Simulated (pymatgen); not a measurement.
# CdCu₂GeSe₄: X-ray and neutron lines compared

CdCu₂GeSe₄ (space group I4̄2m, No. 121), with a = 5.748 Å and c = 11.053 Å. Both patterns were computed from this one structure by kinematic theory, for X-rays of 1.2398 Å and neutrons of 1.5402 Å (nuclear scattering alone). The axis Q = 4π sin θ/λ doesn’t depend on the wavelength, so lines of the same planes stand at the same place.

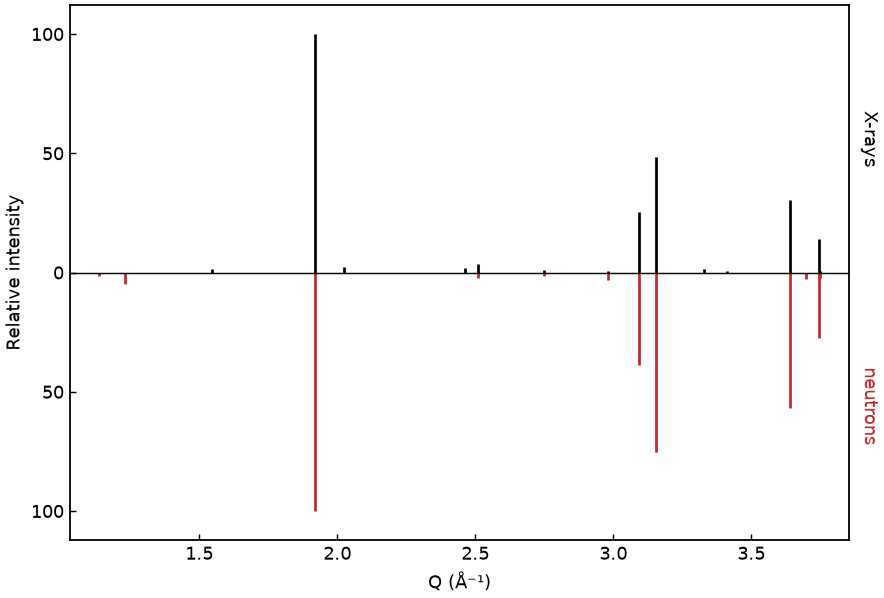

(112), at d = 3.274 Å, is the strongest line with both in the range shown. (204) goes from 48 % with X-rays to 75 % with neutrons. X-rays scatter from electrons, so Cd with 48 of them outweighs Cu with 29, and the atoms' scattering falls off towards high Q. Neutrons scatter from nuclei, without such a fall-off, and with scattering lengths that have nothing to do with the number of electrons: 4.9 fm for Cd, 8.0 fm for Se, 8.2 fm for Ge and 7.7 fm for Cu. Both patterns are scaled to their strongest line in the range shown; lines under about 1 % are missing.

Run times and hardware (pymatgen, CdCu2GeSe4), all on 1 thread of Arm Neoverse V1, shared host:

| run | wall time |
| --- | --- |
| X-ray powder pattern | 1.5 s |
| neutron powder pattern | 1.5 s |
